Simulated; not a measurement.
**GaN (F-43m): the host for defect calculations**

Aim: the runs on the perfect crystal GaN (F-43m) that a defect calculation needs first.

Program: an electronic-structure code. Level of theory: plane-wave PAW DFT, r2SCAN; relaxation of the host's cell and atoms; PAW set soft_1, in the first sound run; inputs show where later runs differ. Results are calculated unless marked as measured.

### 1. Starting point

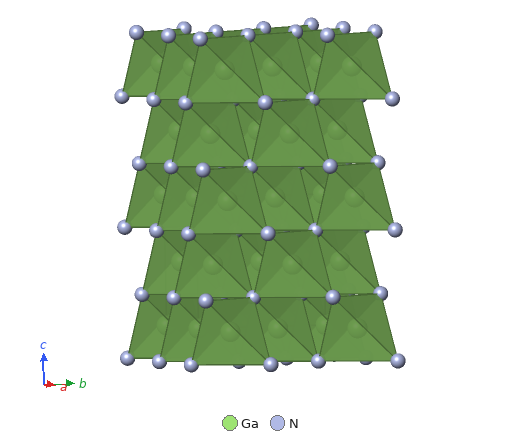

The cell as given, slightly off an axis (gallium green, nitrogen light blue). 2×1×2 cells are drawn. This picture shows the conventional cell, with its axes. Some periodic images of atoms are drawn too.

### 2. Host cell relaxation

Cell and atoms are relaxed together, until forces and stress fall under their thresholds.

Contents of cell/input.yaml:

```yaml
crystal:
  lattice:
    - [0.0, 2.25, 2.25]
    - [2.25, 0.0, 2.25]
    - [2.25, 2.25, 0.0]
  atoms:
    - { symbol: Ga, position: [0.0, 0.0, 0.0] }
    - { symbol: "N", position: [0.25, 0.25, 0.25] }
basis:
  ecutwfc: 500
  xc_grid: 2
hamiltonian:
  xc: r2scan
  pseudopotentials: { kind: paw, paw: { folder: soft_1 } }
kpoints:
  mp_grid: { grid: [11, 11, 11] }
scf:
  occupations: { method: fixed }
  max_iter: 100
relax:
  f_tol: 0.005
  max_steps: 60
  cell: {}
output:
  forces: true
  stress: true
checkpoint:
  write: "../cell.run"
  compress: false
  write_wavefunctions: false
  write_every: 100000
```

Command:

```
dft run input.yaml --threads 32 --pin off --max-ram 84787MiB --backend cuda --events-out ev --progress --plain --runs-dir out --max-vram 78GiB
```

Numbers of over 12 decimals in the logs are rounded to 6 here.

Log:

```text
[... repeated set-up lines and file paths are left out, and long positions are rounded to six places ...]
Engine: dft, aarch64-unknown-linux-gnu
Pseudopotentials: kind: paw
Pseudopotential: Ga, paw, valence charge 13, recommended cutoff 500 eV (meta_gga), soft_1/Ga.paw
Pseudopotential: N, paw, valence charge 5, recommended cutoff 500 eV (meta_gga), soft_1/N.paw
Functional definition: r2SCAN
  parameter k0 = 0.174
  parameter k1 = 0.065
  parameter a1 = 4.9479
  exchange = r2scan_x(k0 = k0, k1 = k1, a1 = a1)
  correlation = r2scan_c
[...]
Crystal: 2 atoms, lattice volume = 22.781 Å³
Basis set: ecut = 500 eV, 561 PW (Γ), exchange–correlation on 48×48×48 points (8 copies of the dense FFT grid, shifted against one another)
Bands: 13, of which v1, the nominal top of the filled ones, is band 9 counted from 1 (8 counted from 0)
Symmetry: 24 space group operations
Space group: F-43m (ITA 216), of the structure as read, at distance tolerance 2.8e-5 Å
k-points: 56 of 1331 (time reversal used)
Non-local potential: Ga, projectors of the file, l = 0: 2, l = 1: 2, l = 2: 3, l = 3: 1
Non-local potential: N, projectors of the file, l = 0: 2, l = 1: 2, l = 2: 1
PAW form: soft (Blöchl's): semilocal exchange-correlation on the pseudo side does not see the compensation charge
PAW frozen core: Ga, regenerated for the run's functional (the file was generated under x = pbe(κ = 0.804, μ = 0.219515), c = pbe(β = 0.066725))
PAW frozen core: N, regenerated for the run's functional (the file was generated under x = pbe(κ = 0.804, μ = 0.219515), c = pbe(β = 0.066725))
PAW one-centre angular grid: Ga, 590 points (default); XC on 160 Gauss nodes
PAW one-centre angular grid: N, 302 points (default); XC on 160 Gauss nodes
Initial density: superposition of atomic densities (chi_scale 0.1, normalization cell, long waves kept (reshape's long-wave potential 0.00 eV rms))
Initial wavefunctions: pseudopotential atomic-orbital guess
[...]
Functional: x = r2scan, c = r2scan; τ floored in thin density (d = 2e-4 eV/Å³)
SCF iter   1: F=—  HF=-4176.850838 eV  |Δ(HF+E_count)|=         —  Δρ=1.16e-1  dr2=2.45e0  dr2_τ=2.85e-1  Hψ=3283
preconditioner: auto → none  [insulator: Δε(μ)=2.736 eV  Ē_g=20.232 eV  n_scr=8 (ndim 8)  ℏωp=33.0 eV  f_vac=0.000  ε∞_Penn≈3.7]
SCF iter   2: F=—  HF=-4176.406544 eV  |Δ(HF+E_count)|=   4.44e-1  Δρ=5.47e-2  dr2=3.29e-1  dr2_τ=9.39e-2  Hψ=1903
[...]
SCF iter   8: F=-4176.376178 eV  HF=-4176.376178 eV  |Δ(HF+E_count)|=   2.96e-8  Δρ=2.91e-6  dr2=1.42e-9  dr2_τ=2.10e-11  Hψ=2371
SCF 1 converged in 8 iterations: F = -4176.376178 eV  dr2 = 1.42e-9
  greatest PAW one-centre occupation: 0.994 electrons in one spin orbital (limit 2), on the Ga atom at site 0 (counted from 0), in its partial waves of l = 2
relax step   1: F+E_penalty+E_count = -4176.37617796 eV  Δ(F+E_penalty+E_count) = +0.000e0 eV  max|allowed force component| = 1.503e-17 eV/Å  Δτ_max = 0.0000 Å  P = -0.240 GPa  Ω = 22.781 Å³  (8 SCF iters, dr2 threshold 1.00e-7 eV, accepted)
[... the SCF cycles and remarks between the steps are left out from here to the last step ...]
relax step   2: F+E_penalty+E_count = -4176.37620703 eV  Δ(F+E_penalty+E_count) = -2.906e-5 eV  max|allowed force component| = 2.718e-17 eV/Å  Δτ_max = 0.0000 Å  P = -0.091 GPa  Ω = 22.764 Å³  energy of the carried Pulay correction = +1.138e-5 eV  (2 SCF iters, dr2 threshold 1.44e-7 eV, accepted)
relax step   3: F+E_penalty+E_count = -4176.37621717 eV  Δ(F+E_penalty+E_count) = -1.014e-5 eV  max|allowed force component| = 3.527e-17 eV/Å  Δτ_max = 0.0000 Å  P = -0.004 GPa  Ω = 22.754 Å³  energy of the carried Pulay correction = +1.833e-5 eV  (3 SCF iters, dr2 threshold 2.07e-8 eV, accepted)
[...]
iter 1 solved again at ethr=1.13e-8 eV; its pass at ethr=3.10e-3 eV (dr2=2.03e-6 eV) is discarded
SCF iter   1: F=—  HF=-4176.376189 eV  |Δ(HF+E_count)|=         —  Δρ=1.07e-5  dr2=1.35e-8  dr2_τ=3.57e-9  Hψ=5459
[...]
SCF iter   2: F=—  HF=-4176.376189 eV  |Δ(HF+E_count)|=   8.30e-9  Δρ=6.33e-6  dr2=3.30e-9  dr2_τ=3.81e-10  Hψ=1232
SCF iter   3: F=—  HF=-4176.376189 eV  |Δ(HF+E_count)|=   3.88e-9  Δρ=1.80e-6  dr2=8.24e-10  dr2_τ=1.18e-10  Hψ=1236
SCF iter   4: F=-4176.376189 eV  HF=-4176.376189 eV  |Δ(HF+E_count)|=  2.18e-10  Δρ=2.21e-7  dr2=1.02e-11  dr2_τ=1.31e-12  Hψ=4271
SCF 4 converged in 4 iterations: F = -4176.376189 eV  dr2 = 1.02e-11
relax step   4: F+E_penalty+E_count = -4176.37618948 eV  Δ(F+E_penalty+E_count) = +2.769e-5 eV  max|allowed force component| = 1.850e-17 eV/Å  Δτ_max = 0.0000 Å  P = -0.004 GPa  Ω = 22.754 Å³  stress off target by 4.20e-3 GPa  SCF on the basis re-selected at this cell (its energy is not comparable with the rows above)  (4 SCF iters)
basis re-selected at this cell: Δ(F+E_penalty+E_count) = +2.769e-5 eV, ΔP = -0.000 GPa vs the last step (what re-selecting the basis moved, of the pressure what is left beyond the Pulay correction that the steps carried, after the strain that the cell walked [...]
SCF converged after 4 iterations
Free energy (F): -4176.376189 eV
Harris-Foulkes:  -4176.376189 eV  (|F-HF|=9.09e-12)
Internal energy: -4176.376189 eV  (E = F + TS)
E sigma→0 (E₀):  -4176.376189 eV
Fermi energy:    9.449697 eV
--- Per-component energies (eV) ---
  E_band       = -15.183438
  E_kinetic    = 240.485313
  E_local      = -1412.518153  (includes V_loc(G=0)·N_el)
  E_nonlocal   = -53.044822
  E_hartree    = 897.212119
  E_xc         = -115.858196
  E_vxc        = -140.032313  (∫ρ·V_xc dr)
  E_paw        = -2141.426737  (= ΣΔE_a)
  E_vpaw       = -452.136538  (= ΣTr[D̂ρ^β])
  E_aug_tail   = 0.000016  (compensation charges beyond the density's cutoff)
  E_vtau       = 7.638777  (kinetic-family band-sum trace: ∫τ·v_τ [+ j·A + Jᵃ·Aᵃ] dr)
  E_ewald      = -1590.543099
  E_core_change = -0.682630  (= ΣΔE_core)
  E_smearing   = -0.000000  (= −TS)
  E_closure    = -0.000000  (closes the sum)
  Σ components = -4176.376189   (vs F -4176.376189, Δ=0.00e0)
--- Forces (eV/Å), atoms counted from 1 ---
  atom   1  Ga    -0.00000000     0.00000000     0.00000000
  atom   2  N     -0.00000000     0.00000000     0.00000000
  max |Σ_I F_I| component: 1.48e-16 eV/Å
--- Stress (GPa, compression-positive) ---
       -0.004197      -0.000000       0.000000
        0.000000      -0.004197       0.000000
        0.000000       0.000000      -0.004197
  P = ⅓ Tr σ = -0.0042 GPa (-0.042 kbar)
--- Band table (eV; the first three rows and the last of 56) ---
  k-point 0: bands = ["-7.3322", "-4.4326", "-4.4326", "-4.4326", [... 5 left out ...] "11.6181", "20.5163", "20.5163", "20.5163"]
  k-point 1: bands = ["-7.2401", "-4.4206", "-4.4206", "-4.3993", [... 5 left out ...] "12.3576", "20.0885", "20.6613", "20.6613"]
  [... further k-points left out ...]
--- Relaxed structure (3 steps of the walk, 3 accepted, 1 SCFs on fresh bases) ---
  F+E_penalty+E_count = -4176.37618948 eV   max|allowed force component| = 1.850e-17 eV/Å   (the final SCF, on the basis selected at the relaxed cell)
  cell:  # Å, volume = 22.7538 Å³
    - [0, 2.249097, 2.249097]
    - [2.249097, 0, 2.249097]
    - [2.249097, 2.249097, 0]
  atoms:
    - { symbol: Ga, position: [0, 0, 0] }
    - { symbol: N, position: [0.25, 0.25, 0.25] }
```

Elapsed: 3.5 s, on 1 × NVIDIA GB200 with 32 threads of Arm Neoverse V2, shared host; peak memory 1.1 GiB; 6.9 s of CPU time.

Little changed from the start: no atom moved by 0.005 Å and no cell edge by 0.1 %.

Numbers from this step:

```
pressure : -0.004197 GPa
```

### 3. Dielectric tensors of the host

The response to a uniform electric field gives the electronic dielectric tensor.

This step: plane-wave PAW DFPT, PBEsol; dielectric tensors, Born charges and zone-centre modes of the host; PAW set soft_1.

Contents of eps/input.yaml:

```yaml
crystal:
  lattice:
    - [0.0, 2.2490969496, 2.2490969496]
    - [2.2490969496, 0.0, 2.2490969496]
    - [2.2490969496, 2.2490969496, 0.0]
  atoms:
    - { symbol: Ga, position: [0.0, 0.0, 0.0] }
    - { symbol: "N", position: [0.25, 0.25, 0.25] }
basis:
  ecutwfc: 420
hamiltonian:
  xc: pbesol
  pseudopotentials: { kind: paw, paw: { folder: soft_1 }, xc_functional: pbe }
kpoints:
  mp_grid: { grid: [9, 9, 9] }
scf:
  occupations: { method: fixed }
  max_iter: 100
phonons:
  method: dfpt
  dielectric: true
  rigid_motions: translations
```

Log:

```text
[...]
device memory: the entry about to start is reckoned to put 1.5 GiB on a device that reports 180.7 GiB free (of which the cap on the GPU budget leaves the run 78.0 GiB)
GPU FFT provider: cuFFT
GPU libraries: cuBLAS 13.8.1, cuFFT 12.4.0, cuSOLVER 12.3.2
GPU matrix products: emulated (plane waves: as basis.precision tells), large ones in fixed point in workspaces of 1.00 GiB
Crystal: 2 atoms, lattice volume = 22.754 Å³
Basis set: ecut = 420 eV, 459 PW (Γ), exchange–correlation on 48×48×48 points (8 copies of the dense FFT grid, shifted against one another)
Bands: 13, of which v1, the nominal top of the filled ones, is band 9 counted from 1 (8 counted from 0)
Symmetry: 24 space group operations
k-points: 125 of 729 (irreducible under 4 space group operations, time reversal used)
[...]
GPU buffer pool allocated for 13824 grid points (all kernels)
GPU transforms: local potential and band sums: pruned to the plane-wave sphere, on 24×24×24
[...]
SCF iter   1: F=—  HF=-4123.408776 eV  |Δ(HF+E_count)|=         —  Δρ=1.04e-1  dr2=2.08e0  Hψ=7531
[...]
SCF iter   8: F=-4122.838173 eV  HF=-4122.838173 eV  |Δ(HF+E_count)|=   3.59e-9  Δρ=5.95e-7  dr2=5.68e-11  Hψ=10511
SCF 1 converged in 8 iterations: F = -4122.838173 eV  dr2 = 5.68e-11
[...]
the response reads at least the filled bands of the reference SCF and the lowest empty band at each k-point, and that SCF's band table does not vouch for those bands. The notice of the band table in this run's record says why
NSCF: frozen V_eff on 1 k-points
[...]
DFPT response loops at Γ: preconditioner auto → none (the input reference at scf.mixing.eps_inf says where Resta's filter doesn't serve); β = 0.50; Broyden in place of MSR1
── the response to a field inside a basis, on 10×10×10 k-points: an SCF that follows is theirs, and a resumed run solves both again ──
Bands: 10, of which v1, the nominal top of the filled ones, is band 9 counted from 1 (8 counted from 0)
k-points: 110 of 1000 (irreducible under 6 space group operations, time reversal used)
[...]
Eigensolver: Dense (110 Hₖ)
SCF iter   1: F=—  HF=-4122.839460 eV  |Δ(HF+E_count)|=         —  Δρ=3.97e-4  dr2=8.67e-6
[...]
SCF iter   4: F=-4122.839461 eV  HF=-4122.839461 eV  |Δ(HF+E_count)|=   9.26e-7  Δρ=1.64e-5  dr2=4.27e-8
SCF 1 converged in 4 iterations: F = -4122.839461 eV  dr2 = 4.27e-8
[...]
WARN: field response: ε∞ stands inside a basis, on 10×10×10 points; [...]
SCF converged after 8 iterations
Free energy (F): -4122.838173 eV
[...]
Internal energy: -4122.838173 eV  (E = F + TS)
E sigma→0 (E₀):  -4122.838173 eV
Fermi energy:    9.587062 eV
[...]
--- Band table (eV; the first three rows and the last of 125) ---
[...]
[... further k-points left out ...]
--- Phonons (Γ-DFPT): 2 representative perturbations + reference, on 125 of 729 k-points (Σ response iterations 11) ---
  k mesh reduced under 4 symmetry operations, with k and −k counted as one. Each operation leaves every solved perturbation unchanged. A smaller set is not considered because the run solves the response to a homogeneous field
  ASR residual: 2.547e-4 → 0.000e0 eV/Å²; symmetrization residual: 4.157e-8 eV/Å²
  ASR residual per site (eV/Å²): 2.55e-4 1.61e-4
  Γ frequencies (cm⁻¹): 0.00 0.00 0.00 536.12 536.12 536.12
  ε∞ (high-frequency dielectric tensor):
        6.002980     0.000000    -0.000000
        0.000000     6.002980     0.000000
       -0.000000     0.000000     6.002980
  ε⁰ (static dielectric tensor: ions relaxed, cell fixed):
       10.559927    -0.000000     0.000000
       -0.000000    10.559927     0.000000
        0.000000     0.000000    10.559927
  ε⁰ − ε∞ (ionic part):
        4.556946    -0.000000     0.000000
       -0.000000     4.556946     0.000000
        0.000000     0.000000     4.556946
  softest optical mode at Γ: 536.12 cm⁻¹; the repairs (sum rule, projections) moved no ω² at Γ by more than (1.77 cm⁻¹)²
  Born effective charges Z* (e; rows j = field, columns β = displacement):
    site 0:
         2.65786   -0.00000    0.00000
        -0.00000    2.65786    0.00000
         0.00000    0.00000    2.65786
    site 1:
        -2.65786    0.00000   -0.00000
         0.00000   -2.65786   -0.00000
        -0.00000   -0.00000   -2.65786
  Z* charge neutrality: 3.398e-5 e pre-enforcement
  solved inside a basis spanned on kpoints, on 10×10×10 k-points, its susceptibility summed on 14×14×14: ε∞ is read to err by 1.8e-2, Z* by 1.4e-2 e (field_mesh: kpoints solves on kpoints); Z* is corrected for what the basis lacks
  optical modes at Γ without the LO–TO term, one row a degenerate level:
      ω (cm⁻¹)  modes    IR ((D/Å)²/amu)
        536.12      3            41.9187
  optical modes at Γ + LO–TO along q̂ = [1.0000, 0.0000, 0.0000]:
      ω (cm⁻¹)  modes    IR ((D/Å)²/amu)
        536.12      2            27.9458
        711.06      1            13.9729
  optical modes at Γ + LO–TO along q̂ = [0.0000, 1.0000, 0.0000]:
      ω (cm⁻¹)  modes    IR ((D/Å)²/amu)
        536.12      2            27.9458
        711.06      1            13.9729
  optical modes at Γ + LO–TO along q̂ = [0.0000, 0.0000, 1.0000]:
      ω (cm⁻¹)  modes    IR ((D/Å)²/amu)
        536.12      2            27.9458
        711.06      1            13.9729
```

Wall time 8.7 s (1 × NVIDIA GB200 with 32 threads); peak memory 1.4 GiB; 58 s of CPU time.

In the SCF lines HF is the Harris–Foulkes energy and dr2 the Hartree energy of the density residual, in eV; the loop may stop once dr2 is under the threshold and the program's other checks hold. Hψ counts applications of the Hamiltonian.

Electronic dielectric tensor:

```
6.00 0.00 0.00
0.00 6.00 0.00
0.00 0.00 6.00
```

Static dielectric tensor:

```
10.56  0.00  0.00
 0.00 10.56  0.00
 0.00  0.00 10.56
```

The electronic dielectric tensor is isotropic, 6.00. The static dielectric tensor is isotropic, 10.56.

### 4. Host on a dense mesh

This step: plane-wave PAW DFT, r2SCAN; single point of the defect-free host, a test of the k-point sampling; PAW set soft_1.

Contents of dense/input.yaml:

```yaml
crystal:
  lattice:
    - [0.0, 2.2490969496, 2.2490969496]
    - [2.2490969496, 0.0, 2.2490969496]
    - [2.2490969496, 2.2490969496, 0.0]
  atoms:
    - { symbol: Ga, position: [0.0, 0.0, 0.0] }
    - { symbol: "N", position: [0.25, 0.25, 0.25] }
basis:
  ecutwfc: 500
  xc_grid: 2
hamiltonian:
  xc: r2scan
  pseudopotentials: { kind: paw, paw: { folder: soft_1 } }
kpoints:
  mp_grid: { grid: [11, 11, 11] }
scf:
  occupations: { method: fermi_dirac, width: 0.01 }
  max_iter: 100
  lower_state_search: "off"
checkpoint:
  write: "../dense.run"
  compress: false
  write_wavefunctions: false
  write_every: 100000
```

Log:

```text
[...]
GPU FFT provider: cuFFT
GPU libraries: cuBLAS 13.8.1, cuFFT 12.4.0, cuSOLVER 12.3.2
[...]
Crystal: 2 atoms, lattice volume = 22.754 Å³
Basis set: ecut = 500 eV, 561 PW (Γ), exchange–correlation on 48×48×48 points (8 copies of the dense FFT grid, shifted against one another)
Bands: 13, of which v1, the nominal top of the filled ones, is band 9 counted from 1 (8 counted from 0)
Symmetry: 24 space group operations
[...]
k-points: 56 of 1331 (time reversal used)
[...]
GPU buffer pool allocated for 13824 grid points (all kernels)
[...]
SCF iter   1: F=-4175.490174 eV  HF=-4176.851803 eV  |Δ(HF+E_count)|=         —  Δρ=1.16e-1  dr2=2.46e0  dr2_τ=2.86e-1  Hψ=3915
[...]
SCF iter   8: F=-4176.376189 eV  HF=-4176.376189 eV  |Δ(HF+E_count)|=   3.16e-8  Δρ=2.79e-6  dr2=1.26e-9  dr2_τ=1.79e-11  Hψ=1502
SCF 1 converged in 8 iterations: F = -4176.376189 eV  dr2 = 1.26e-9
[...]
SCF converged after 8 iterations
Free energy (F): -4176.376189 eV
[...]
Internal energy: -4176.376189 eV  (E = F + TS)
E sigma→0 (E₀):  -4176.376189 eV
Fermi energy:    10.539345 eV
[...]
```

It took 2.3 s on 1 × NVIDIA GB200 with 32 threads; peak memory 1.1 GiB.

(Continued in part 2 of 2.)

[Logs are printed without paths, hosts, clocks, repeated set-up lines and the standing remarks that a program may print on its own settings, such as how far it seeks lower states.]

[Hosts, paths, dates, database ids (printed as entryN), source tags and the programs' standing remarks are cut or masked in the printed files.]

[Runs of the host that timed out are not shown.]

[For some hosts the program warned that the k-mesh of the response run may be too coarse for force constants and the static dielectric constant; such warnings are not always shown.]
